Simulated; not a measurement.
# Counting the atoms in a cell of AgCl

AgCl in the orthorhombic space group Cmcm, with a = 3.663 Å, b = 10.629 Å and c = 3.767 Å. This is the relaxed structure, by LDA.

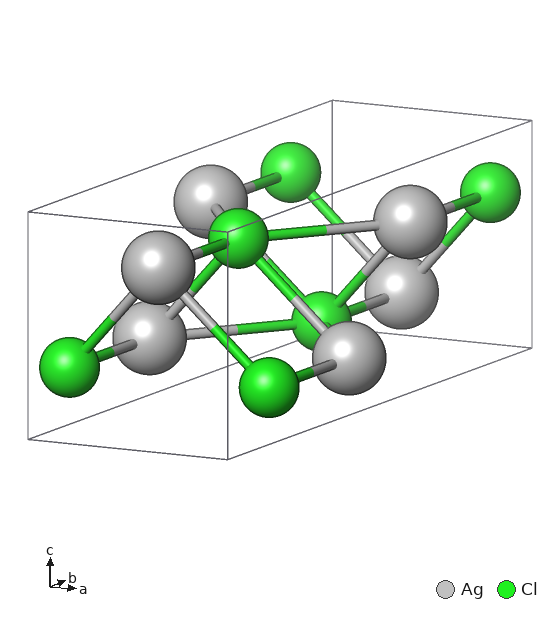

The picture shows more atoms than one cell owns: a corner is shared by eight cells, an edge by four and a face by two. That gives:

| element | place | drawn | share of each | atoms |
| --- | --- | --- | --- | --- |
| Ag | on a face | 4 | 1/2 | 2 |
| Ag | inside | 2 | 1 | 2 |
| Cl | on a face | 4 | 1/2 | 2 |
| Cl | inside | 2 | 1 | 2 |

So the cell holds 4 Ag and 4 Cl, which is four formula units of AgCl.

Its volume is 146.70 Å³ and the atoms in it weigh 573.27 u, so the density is 573.27 × 1.6605 / 146.70 = 6.49 g/cm³.

This is not the usual form of AgCl, which has the space group Fm3̄m.

Run time: 41 s on 2 threads of Intel Xeon Platinum 8488C (Sapphire Rapids), shared host (cell relaxation, LDA, AgCl, 4 atoms, k-mesh 10×10×10, cutoff 420 eV).
